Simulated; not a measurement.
# YNi₅: single-point calculation

System: YNi₅ (6 atoms in the cell).
Method: DFT, LDA, plane waves, PAW, no spin polarisation.

The structure derives from an entry of the Crystallography Open Database. Figures and captions count atoms from 1; the log counts them from 0 in places.

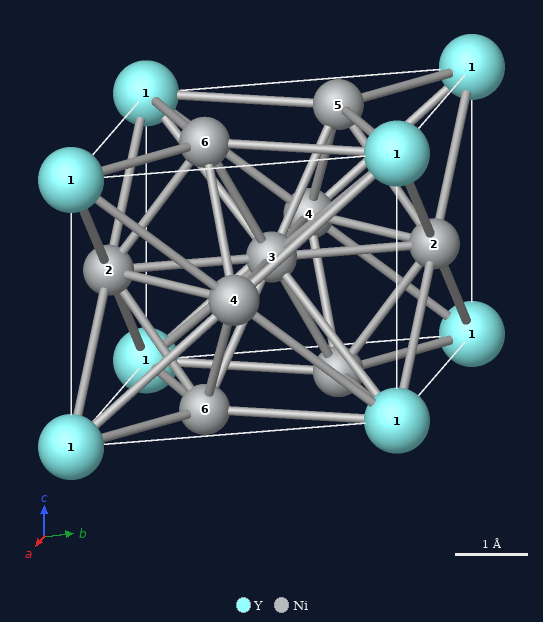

*The input geometry (ball-and-stick view of the cell of the calculation, seen slightly off an axis; atoms are numbered from 1 in the order of the input).*

Key numbers

```csv
quantity,value
outcome,converged
space group (tolerance 0.01 Å),P6/mmm (191)
electrons treated,101
free energy,−32614.6281 eV
Fermi energy,16.364 eV
pressure,−4.19 GPa
largest force (length of the vector),under 0.001 eV/Å
hardware,"1 thread of Arm Neoverse V1, 24 GiB of memory available, shared host"
wall time,6.2 s
peak memory,0.36 GiB
```

Notes

Settings chosen away from the usual ones: basis.xc_grid set to 1. The program warns: the structure was made exactly symmetric. The run has no spin polarisation, so a magnetic state may lie lower.

Input
```yaml
crystal:
  lattice:
    - [4.79293618, 0.0, 0.0]
    - [-2.39646809, 4.15080132, 0.0]
    - [0.0, 0.0, 3.88376065]
  atoms:
    - { symbol: "Y", position: [0.0, 0.0, 0.0] }
    - { symbol: Ni, position: [0.5, 0.0, 0.5] }
    - { symbol: Ni, position: [0.5, 0.5, 0.5] }
    - { symbol: Ni, position: [0.0, 0.5, 0.5] }
    - { symbol: Ni, position: [0.3333, 0.6667, 0.0] }
    - { symbol: Ni, position: [0.6666, 0.3333, 0.0] }
  symmetry: { tolerance: 0.0003 }
kpoints:
  mp_grid: { grid: [4, 4, 5], shift: [0, 0, 0] }
magnetization:
  spin_polarized: false
scf:
  occupations: { method: fermi_dirac }
hamiltonian:
  pseudopotentials: { kind: paw }
  xc: lda
basis:
  ecutwfc: 420
  xc_grid: 1
output:
  forces: true
  stress: true
  eigenvalues: true
  write_density: true
  write_potential: true
  elf: true
  volumetric_format: npy
```

Launch command:
```bash
dft run input.yaml --threads 1 --pin off --max-ram 2560MiB --backend cpu --events-out ev --progress --plain --runs-dir out
```

Output
```
Warning: the atoms were moved onto the symmetric positions of the space group found under crystal.symmetry.tolerance 3.0e-4 (fractional; no operation is sought that the atoms, as they stand in a round, miss by more than twice it, and no atom is moved by as much as it), and the run uses the moved positions. Before a round's move an operation carried an atom to 3.99e-4 Å from where it should land, the largest such distance. Atom 4 (counting from 0) moved farthest, by 2.77e-4 Å; the longest move in fractions of the cell, of whichever atom, is 0.24 of the tolerance, in 1 round. To run the atoms as typed, lower crystal.symmetry.tolerance until the operations that they miss are no longer found, or set crystal.symmetry.detect: false (a key that needs symmetry detection or time reversal refuses this as the deck is read). The positions used, in the order of the run's atom list: position: [-5.3939058081153846e-18, 0.0, 0.0]; position: [0.5, 0.0, 0.5]; position: [0.5, 0.5, 0.5]; position: [-5.3939058081153846e-18, 0.5, 0.5]; position: [0.3333333333333333, 0.6666666666666666, 0.0]; position: [0.6666666666666666, 0.3333333333333333, 0.0]; The lattice was moved too: crystal.lattice misses the space group found at crystal.symmetry.tolerance 3.0e-4 in a digit that the deck types, which is why this is a warning: making the lattice exact moves one of its numbers by a whole unit of that number's last typed decimal, or more. The operation that it misses by the most changes a squared length by the fraction 1.32e-6. The run uses the lattice that is a stretch of the typed one, with no rotation, onto the one that keeps every operation to a double's rounding (on a very oblique basis the stretch itself rounds by more); the deck's lattice vector that moved farthest moved by 1.83e-6 Å. To run the lattice as typed, set crystal.symmetry.tolerance under 1.32e-6, the least fraction by which an operation that the lattice misses changes a squared length (the same key also sets how far an atom may lie from its image, so lowering it can lose operations that the atoms keep only within it), or set crystal.symmetry.detect: false, as for the atoms. crystal.lattice made exact, in Å and degrees: [[4.792934349455003, 0.0, 0.0], [-2.3964671747275017, 4.150802905299075, 0.0], [0.0, 0.0, 3.88376065]]. Pasted over the deck's crystal.lattice, beside positions in fractional coordinates, it runs the same cell (given as lengths and angles, that cell in the form's own orientation, a rigid turn of the misfit's size from the one run here, for which a checkpoint.post_process_only pass over this run's state can be refused: where this run relaxes nothing, give such a pass this deck's own crystal.lattice, as typed; behind a relaxation, as crystal.lattice, the state's own cell, identity.cell in its checkpoint.json), and a matrix so pasted ends this notice, except on a very skew basis of the lattice, where the rounding of the pasted numbers themselves can read as a misfit: the cell is then moved again, and that move is told again. The lattice as run is in this notice's lattice.as_run_ang field (Run.prep()["deck_notices"] in Python, the deck_notice line of an events file, deck_notices of dft run --dry-run=json, or deck_notices in record.json in the deck's checkpoint.write directory).
Engine: dft, aarch64-unknown-linux-gnu
Pseudopotentials: kind: paw
Pseudopotential: Y, paw, valence charge 11, recommended cutoff 420 eV (normal), Y.paw
Pseudopotential: Ni, paw, valence charge 18, recommended cutoff 420 eV (normal), Ni.paw
Functional definition: SPW92
  exchange = slater_x
  correlation = pw_c
Crystal: 6 atoms, lattice volume = 77.266 Å³
Basis set: ecut = 420 eV, 1501 PW (Γ)
Bands: 61, of which v1, the nominal top of the filled ones, is band 51 counted from 1 (50 counted from 0)
Symmetry: 24 space group operations
Space group: P6/mmm (ITA 191), of the structure as read, at distance tolerance 1.3e-3 Å
k-points: 12 of 80
Non-local potential: Y, projectors of the file, l = 0: 3, l = 1: 2, l = 2: 2, l = 3: 1
Non-local potential: Ni, projectors of the file, l = 0: 3, l = 1: 2, l = 2: 3, l = 3: 1
PAW form: soft (Blöchl's): semilocal exchange-correlation on the pseudo side does not see the compensation charge
PAW frozen core: Y, regenerated for the run's functional, and the local potential with it (the file was generated under x = pbe(κ = 0.804, μ = 0.2195149727645171), c = pbe(β = 0.06672455060314922))
PAW frozen core: Ni, regenerated for the run's functional, and the local potential with it (the file was generated under x = pbe(κ = 0.804, μ = 0.2195149727645171), c = pbe(β = 0.06672455060314922))
PAW one-centre angular grid: Y, 590 points (default); XC on 64 Gauss nodes
PAW one-centre angular grid: Ni, 590 points (default); XC on 64 Gauss nodes
Initial density: superposition of atomic densities (neutral atoms: chi_scale 0, normalization atom), corrected by the library's trained network
Initial wavefunctions: pseudopotential atomic-orbital guess
Functional: x = slater, c = lda
SCF iter   1: F=—  HF=-32614.666131 eV  |F-HF|=—  |Δ(HF+E_count)|=         —  Δρ=2.53e-2  dr2=2.43e-1  ethr=1.77e-3  ⟨swp⟩=5.6  Hψ=2217  notcnv=0  defer=8
preconditioner: auto → Kerker (q_TF=auto, 2.853 Å⁻¹)  [metal: Δε(μ)=0.090 eV  Ē_g=8.017 eV  σ=0.100 eV  W_gap=0.22  n_scr=26 (ndim 8)  ℏωp=32.4 eV  f_vac=0.000  D(μ)=7.21/eV (n_scr^D=82)]
SCF iter   2: F=—  HF=-32614.629991 eV  |F-HF|=—  |Δ(HF+E_count)|=   3.61e-2  Δρ=6.00e-3  dr2=1.16e-2  ethr=2.41e-4  ⟨swp⟩=2.2  Hψ=1433  notcnv=0  defer=16
SCF iter   3: F=—  HF=-32614.628333 eV  |F-HF|=—  |Δ(HF+E_count)|=   1.66e-3  Δρ=1.70e-3  dr2=1.04e-3  ethr=1.15e-5  ⟨swp⟩=1.5  Hψ=843  notcnv=0  defer=16
SCF iter   4: F=—  HF=-32614.628077 eV  |F-HF|=—  |Δ(HF+E_count)|=   2.56e-4  Δρ=3.10e-4  dr2=8.16e-5  ethr=1.03e-6  ⟨swp⟩=2.1  Hψ=919  notcnv=0  defer=16
SCF iter   5: F=—  HF=-32614.628087 eV  |F-HF|=—  |Δ(HF+E_count)|=   1.04e-5  Δρ=1.52e-4  dr2=2.08e-5  ethr=8.08e-8  ⟨swp⟩=1.3  Hψ=748  notcnv=0  defer=16
SCF iter   6: F=—  HF=-32614.628084 eV  |F-HF|=—  |Δ(HF+E_count)|=   2.85e-6  Δρ=4.27e-5  dr2=8.75e-7  ethr=2.06e-8  ⟨swp⟩=1.8  Hψ=910  notcnv=0  defer=16
SCF iter   7: F=—  HF=-32614.628084 eV  |F-HF|=—  |Δ(HF+E_count)|=   1.04e-8  Δρ=1.62e-5  dr2=1.97e-7  ethr=9.90e-11  ⟨swp⟩=14.0  Hψ=5975  notcnv=0
SCF iter   8: F=-32614.628084 eV  HF=-32614.628084 eV  |F-HF|=3.17e-8  |Δ(HF+E_count)|=   3.93e-8  Δρ=6.36e-6  dr2=4.19e-8  ethr=9.90e-11  ⟨swp⟩=7.6  Hψ=4572  notcnv=0
SCF 1 converged in 8 iterations: F = -32614.628084 eV  dr2 = 4.19e-8
  greatest PAW one-centre occupation: 1.001 electrons in one spin orbital (limit 2), on the Ni atom at site 5 (counted from 0), in its partial waves of l = 1
```

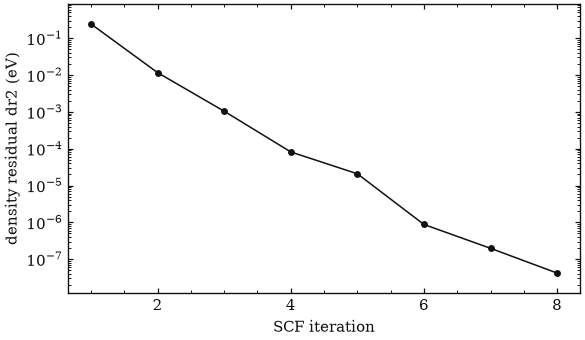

*Convergence of the self-consistent field: density residual dr2 against the SCF iteration.*

The residual falls at every step.

```
SCF converged after 8 iterations
Free energy (F): -32614.628084 eV
Harris-Foulkes:  -32614.628084 eV  (|F-HF|=3.17e-8)
Internal energy: -32614.386634 eV  (E = F + TS)
E sigma→0 (E₀):  -32614.507359 eV
Entropy (-TS):   -0.241450 eV (-40.242 meV/atom)
Fermi energy:    16.363880 eV
--- Per-component energies (eV) ---
  E_band       = -1586.718678
  E_kinetic    = 1732.382725
  E_local      = -20753.120175  (includes V_loc(G=0)·N_el)
  E_nonlocal   = 3243.523503
  E_hartree    = 8812.322720
  E_xc         = -599.225066
  E_vxc        = -752.041291  (∫ρ·V_xc dr)
  E_paw        = -10538.400901  (= ΣΔE_a)
  E_vpaw       = -2682.099063  (= ΣTr[D̂ρ^β])
  E_aug_tail   = 0.002541  (compensation charges beyond the density's cutoff)
  E_ewald      = -14514.372168
  E_core_change = 2.500188  (= ΣΔE_core)
  E_smearing   = -0.241450  (= −TS)
  E_closure    = 0.000000  (closes the sum)
  Σ components = -32614.628084   (vs F -32614.628084, Δ=0.00e0)
--- Forces (eV/Å), atoms counted from 1 ---
  atom   1  Y     -0.00000000    -0.00000000     0.00000000
  atom   2  Ni     0.00000000    -0.00000000     0.00000000
  atom   3  Ni     0.00000000     0.00000000     0.00000000
  atom   4  Ni     0.00000000    -0.00000000     0.00000000
  atom   5  Ni     0.00000000    -0.00000000     0.00000000
  atom   6  Ni    -0.00000000     0.00000000     0.00000000
  max |Σ_I F_I| component: 9.25e-18 eV/Å
--- Stress (GPa, compression-positive) ---
       -3.703889       0.000000      -0.000000
       -0.000000      -3.703889      -0.000000
       -0.000000      -0.000000      -5.166359
  P = ⅓ Tr σ = -4.1914 GPa (-41.914 kbar)
--- Band table (eV; the first three rows and the last of 12) ---
  k-point 0: bands = ["-85.8955", "-85.8628", "-85.8628", "-85.7113", "-85.7109", "-46.9518", "-46.8829", "-46.7705", "-46.7705", "-46.7263", "-46.7202", "-46.7202", "-46.5930", "-46.5579", "-46.5579", "-46.4915", "-46.4689", "-46.4689", "-46.4370", "-46.4370", "-25.1808", "-5.3195", "-5.3195", "-5.2496", "8.2109", "11.8399", "12.8186", "12.8186", "12.9325", "13.0326", "13.0326", "13.0771", "13.4346", "13.4346", "13.6616", "14.2722", "14.2722", "14.7475", "14.7475", "15.0405", "15.1126", "15.1126", "15.4997", "15.4997", "15.5492", "15.7443", "15.7443", "16.5405", "16.5405", "16.6085", "17.7476", "17.8706", "17.9585", "17.9585", "18.6679", "19.2099", "19.2099", "20.8967", "20.8967", "24.9229", "25.2118"]
  k-point 1: bands = ["-85.8942", "-85.8628", "-85.8628", "-85.7125", "-85.7109", "-46.9717", "-46.8557", "-46.7683", "-46.7683", "-46.7296", "-46.7296", "-46.7060", "-46.6210", "-46.5579", "-46.5579", "-46.4915", "-46.4594", "-46.4594", "-46.4394", "-46.4394", "-25.1777", "-5.3151", "-5.3151", "-5.3089", "8.6678", "11.8836", "12.4418", "12.7483", "12.7483", "13.0911", "13.1924", "13.1924", "13.5571", "13.5571", "14.4280", "14.4280", "14.4961", "14.4961", "14.6190", "14.8499", "15.4693", "15.4693", "15.5140", "15.5140", "15.5326", "15.7969", "15.7969", "16.0711", "16.0711", "16.1528", "16.6086", "17.6844", "17.6956", "17.6956", "18.3659", "18.3659", "19.6388", "22.3502", "22.3502", "24.6810", "24.6810"]
  k-point 2: bands = ["-85.8922", "-85.8628", "-85.8628", "-85.7145", "-85.7109", "-46.9986", "-46.7843", "-46.7645", "-46.7645", "-46.7435", "-46.7435", "-46.6935", "-46.6784", "-46.5578", "-46.5578", "-46.4915", "-46.4453", "-46.4453", "-46.4433", "-46.4433", "-25.1727", "-5.4029", "-5.3078", "-5.3078", "9.8972", "11.4605", "11.9966", "12.6405", "12.6405", "13.2618", "13.5611", "13.5611", "13.8481", "13.8481", "14.3133", "14.3133", "14.4136", "14.5139", "14.5139", "14.6768", "15.2356", "15.2356", "15.5060", "15.6000", "15.6000", "15.7967", "15.9089", "15.9089", "16.1634", "16.1634", "16.6088", "16.9724", "16.9724", "17.4407", "17.6083", "17.6083", "21.1977", "23.5149", "23.8730", "23.8730", "24.5309"]
  k-point 11: bands = ["-85.8825", "-85.8727", "-85.8628", "-85.7133", "-85.7121", "-46.9285", "-46.8564", "-46.7574", "-46.7509", "-46.7483", "-46.7437", "-46.6803", "-46.6777", "-46.5748", "-46.5437", "-46.5179", "-46.4472", "-46.4454", "-46.4438", "-46.4412", "-25.1711", "-5.3939", "-5.3319", "-5.3165", "11.0548", "11.8087", "12.4441", "12.5396", "12.8303", "13.0377", "13.4079", "13.4906", "13.6720", "13.8385", "14.0081", "14.1760", "14.2621", "14.2945", "14.4433", "14.5306", "14.6533", "14.9363", "14.9769", "15.4865", "15.5300", "15.6111", "15.7296", "15.8085", "15.9306", "16.0830", "16.2525", "16.6721", "17.4158", "17.6953", "18.3505", "19.7656", "20.3149", "21.2618", "21.6291", "22.6097", "25.4924"]
```

File rho_z.tsv
```
# z_ang	rho[e/angstrom^3]
# format = dft-planar-average/11
# lattice	4.792934349	0.000000000	0.000000000
# lattice	-2.396467175	4.150802905	0.000000000
# lattice	0.000000000	0.000000000	3.883760650
# sites	6
# site	39	-0.000000000	0.000000000	0.000000000
# site	28	2.396467175	0.000000000	1.941880325
# site	28	1.198233587	2.075401453	1.941880325
# site	28	-1.198233587	2.075401453	1.941880325
# site	28	0.000000000	2.767201937	0.000000000
# site	28	2.396467175	1.383600968	0.000000000
0.000000	2.883268e0
0.143843	2.499433e0
0.287686	1.704830e0
0.431529	1.026638e0
0.575372	6.177156e-1
0.719215	4.063111e-1
0.863058	3.129922e-1
1.006901	2.901760e-1
1.150744	3.266173e-1
1.294587	4.679459e-1
1.438430	8.187203e-1
1.582273	1.538097e0
1.726116	2.629959e0
1.869959	3.565858e0
2.013802	3.565858e0
2.157645	2.629959e0
2.301488	1.538097e0
2.445331	8.187203e-1
2.589174	4.679459e-1
2.733017	3.266173e-1
2.876860	2.901760e-1
3.020703	3.129922e-1
3.164546	4.063111e-1
3.308389	6.177156e-1
3.452232	1.026638e0
3.596075	1.704830e0
3.739918	2.499433e0
```

File v_z.tsv
```
# z_ang	v_es[eV]	v_tot[eV]
# format = dft-planar-average/11
# xc	lda
# density_cutoff_ev	1680
# datasets	Y=:simpson_from_first_knot:soft:shift=-1529426	Ni=:simpson_from_first_knot:soft:shift=-2658411
# lattice	4.792934349	0.000000000	0.000000000
# lattice	-2.396467175	4.150802905	0.000000000
# lattice	0.000000000	0.000000000	3.883760650
# sites	6
# site	39	-0.000000000	0.000000000	0.000000000
# site	28	2.396467175	0.000000000	1.941880325
# site	28	1.198233587	2.075401453	1.941880325
# site	28	-1.198233587	2.075401453	1.941880325
# site	28	0.000000000	2.767201937	0.000000000
# site	28	2.396467175	1.383600968	0.000000000
0.000000	-1.787603e0	-1.609878e1
0.143843	-1.085370e0	-1.521819e1
0.287686	9.665241e-1	-1.266970e1
0.431529	4.140229e0	-8.781645e0
0.575372	7.899625e0	-4.224914e0
0.719215	1.147682e1	7.871167e-2
0.863058	1.402798e1	3.138644e0
1.006901	1.498772e1	4.284065e0
1.150744	1.412446e1	3.251769e0
1.294587	1.162557e1	2.889338e-1
1.438430	8.205218e0	-3.761152e0
1.582273	4.747789e0	-7.863955e0
1.726116	2.025695e0	-1.111736e1
1.869959	5.423217e-1	-1.290595e1
2.013802	5.423217e-1	-1.290595e1
2.157645	2.025695e0	-1.111736e1
2.301488	4.747789e0	-7.863955e0
2.445331	8.205218e0	-3.761152e0
2.589174	1.162557e1	2.889338e-1
2.733017	1.412446e1	3.251769e0
2.876860	1.498772e1	4.284065e0
3.020703	1.402798e1	3.138644e0
3.164546	1.147682e1	7.871167e-2
3.308389	7.899625e0	-4.224914e0
3.452232	4.140229e0	-8.781645e0
3.596075	9.665241e-1	-1.266970e1
3.739918	-1.085370e0	-1.521819e1
```

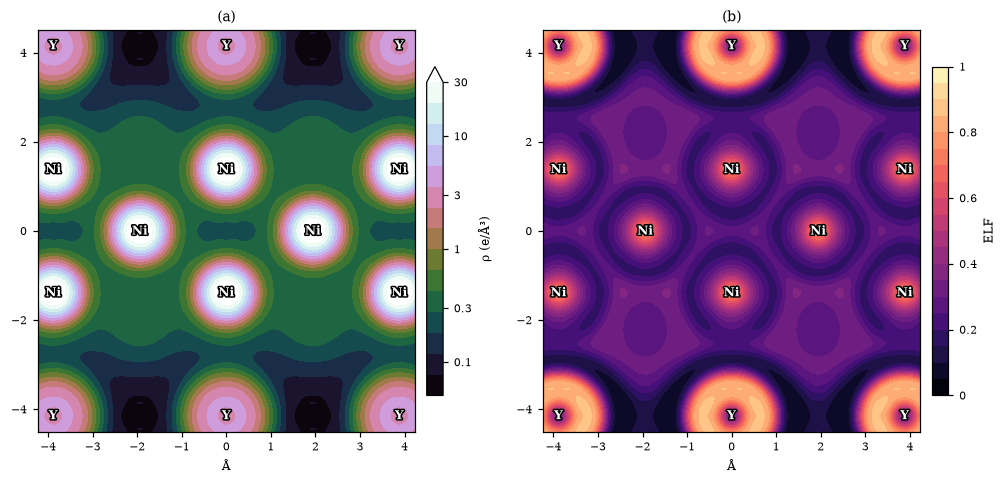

*(a) valence pseudo-density; (b) electron localisation function on the (110) plane of the conventional cell.*

The section cuts through Y and Ni sites. Ni–Ni (2.38 Å): the density is about 0.39 e/Å³ at the midpoint; the ELF is about 0.25 at the midpoint (no shared electron pair). Y–Ni (2.77 Å): the density is about 0.22 e/Å³ at the midpoint; the ELF is about 0.15 at the midpoint (no shared electron pair). Away from the nuclei the density in this plane falls to 0.05 e/Å³ at its lowest. The strong features right at Y and Ni lie inside the PAW spheres (semicore, d or f shells) and say nothing about bonding. The fields are those of the smooth PAW valence density.
